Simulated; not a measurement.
## Single-point calculation of C2H7ClOSi

The run: single-point calculation of C2H7ClOSi. Method and program: RKS RPBE-d3bjatm/cc-pVTZ.

The geometry comes from this level: PBE0-D4/def2-TZVP. Figures and captions count atoms from 1; the log counts them from 0 in places.

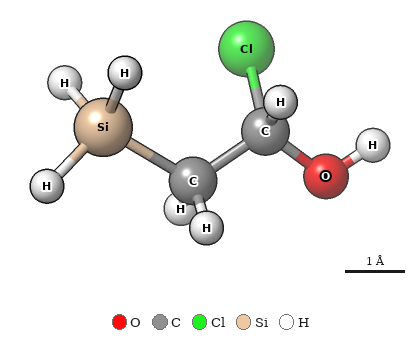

Fig. 1: The input geometry (ball-and-stick view, seen at a tilt). Bond lengths as drawn: C–C 1.50 Å, C–Cl 1.83 Å, C–H 1.09 to 1.10 Å, C–O 1.38 Å, C–Si 1.89 Å, H–O 0.96 Å and H–Si 1.48 to 1.49 Å.

### The input
```yaml
crystal:
  periodic: [false, false, false]
  atoms:
    - {symbol: O, position_ang: [-1.769794, -0.851690, 1.237708]}
    - {symbol: C, position_ang: [-0.944897, 0.055446, 0.612235]}
    - {symbol: Cl, position_ang: [-0.192168, 1.185278, 1.840481]}
    - {symbol: C, position_ang: [0.132871, -0.678013, -0.136009]}
    - {symbol: Si, position_ang: [1.388276, 0.420794, -1.014339]}
    - {symbol: H, position_ang: [-2.488589, -0.379588, 1.670035]}
    - {symbol: H, position_ang: [-1.499350, 0.739477, -0.036251]}
    - {symbol: H, position_ang: [-0.360896, -1.311181, -0.881386]}
    - {symbol: H, position_ang: [0.649897, -1.346986, 0.558198]}
    - {symbol: H, position_ang: [2.415227, 0.945683, -0.083370]}
    - {symbol: H, position_ang: [0.685560, 1.556721, -1.669867]}
    - {symbol: H, position_ang: [2.060862, -0.391239, -2.063434]}
basis:
  gaussian: {orbitals: cc-pVTZ, final_grid: {core_spheres: 5, valence_spheres: 4, degree: 11}}
hamiltonian: {xc: {name: RPBE}, dispersion: d3bjatm}
output: {forces: true}
```

Hardware: 4 threads of Arm Neoverse V1, 23 GiB of memory available, shared host.

Command:
```bash
dft run in.yaml --threads 4 --pin off --events-out ev --progress --plain --max-ram 10444MiB
```

### Output
```
Functional definition: RPBE
  name "RPBE"
  cite "Hammer, Hansen & Nørskov, Phys. Rev. B 59, 7413 (1999) doi:10.1103/PhysRevB.59.7413"
  cite "Perdew, Burke & Ernzerhof, Phys. Rev. Lett. 77, 3865 (1996) doi:10.1103/PhysRevLett.77.3865"
  parameter kappa = 0.804
  parameter beta = 0.06672455060314922
  exchange = rpbe_x(kappa = kappa, mu = beta*pi^2/3)
  correlation = pbe_c(beta = beta)
1463 factors; their error is unknown
mean field evaluation 1: about -24625.4580 eV, gradient 7.0e1 eV
mean field evaluation 2: about -24597.0502 eV, gradient 1.3e2 eV
mean field evaluation 4: about -24635.5864 eV, gradient 1.1e1 eV
mean field evaluation 8: about -24635.8299 eV, gradient 1.6e0 eV
mean field evaluation 16: about -24635.7826 eV, gradient 8.2e-4 eV
mean field -24635.78257681 eV, -905.3483109645 hartree, gradient 4.3e-5 eV, S^2 0.000000; 0 other end points of the search recorded, 0 dependent functions left out
the calculation of the forces begins
reference -24635.78261101 eV, -905.3483122216 hartree; 29, 29 occupied and 227, 227 virtual orbitals, 1463 factors
Total energy: -24637.23707703 eV, -905.4017628617 hartree
Atom 0 at    -1.769794    -0.851690     1.237708 Å, force    -0.209147    -0.944899     0.102333 eV/Å
Atom 1 at    -0.944897     0.055446     0.612235 Å, force     0.140271     0.041381    -0.454970 eV/Å
Atom 2 at    -0.192168     1.185278     1.840481 Å, force     0.240668     0.411925     0.277281 eV/Å
Atom 3 at     0.132871    -0.678013    -0.136009 Å, force     0.043706    -0.041733    -0.232576 eV/Å
Atom 4 at     1.388276     0.420794    -1.014339 Å, force    -0.063546    -0.012934     0.132033 eV/Å
Atom 5 at    -2.488589    -0.379588     1.670035 Å, force    -0.301514     0.359590     0.188119 eV/Å
Atom 6 at    -1.499350     0.739477    -0.036251 Å, force    -0.111512     0.253886    -0.062410 eV/Å
Atom 7 at    -0.360896    -1.311181    -0.881386 Å, force    -0.153540    -0.053731     0.022399 eV/Å
Atom 8 at     0.649897    -1.346986     0.558198 Å, force     0.233280    -0.157863     0.127919 eV/Å
Atom 9 at     2.415227     0.945683    -0.083370 Å, force     0.165645     0.115093     0.143250 eV/Å
Atom 10 at     0.685560     1.556721    -1.669867 Å, force    -0.100036     0.160390    -0.084473 eV/Å
Atom 11 at     2.060862    -0.391239    -2.063434 Å, force     0.115725    -0.131105    -0.158905 eV/Å
Dipole moment:    -0.328324    -0.105150    -0.163625 e Å
```

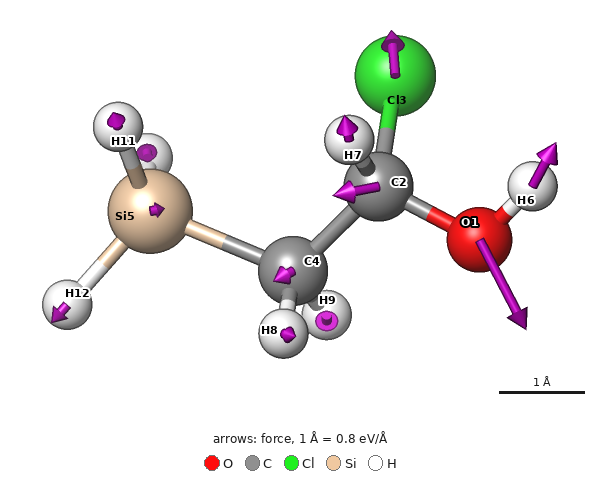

Fig. 2: Forces on the atoms as pink arrows (ball-and-stick view, seen at a tilt; atoms are numbered from 1 in the order of the input). The largest act on O1 (0.97 eV/Å); Cl3 (0.55 eV/Å); H6 (0.51 eV/Å); C2 (0.48 eV/Å), among others. The geometry is not a stationary point of this energy.

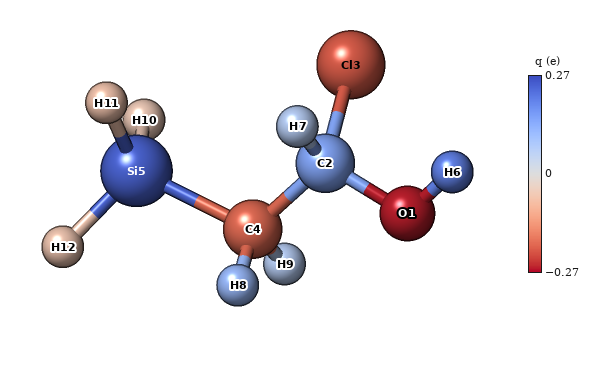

Fig. 3: Mulliken charges, as the colour of each atom (ball-and-stick view, seen at a tilt; atoms are numbered from 1 in the order of the input; Mulliken charges depend strongly on the basis). By element: O −0.26, C −0.19 to +0.15, Cl −0.20, Si +0.24 and H −0.06 to +0.20 e.

### Key numbers

| quantity | value |
| --- | --- |
| outcome | converged |
| total energy | −24637.2371 eV |
| mean-field energy | −24635.7826 eV |
| dispersion energy | −1.4545 eV |
| SCF solution under orbital rotations | stable |
| largest force (length of the vector) | 0.973 eV/Å |
| dipole moment | 1.83 D |
| wall time | 1.8 s (CPU time 6.2 s) |
| peak memory | 0.34 GiB |
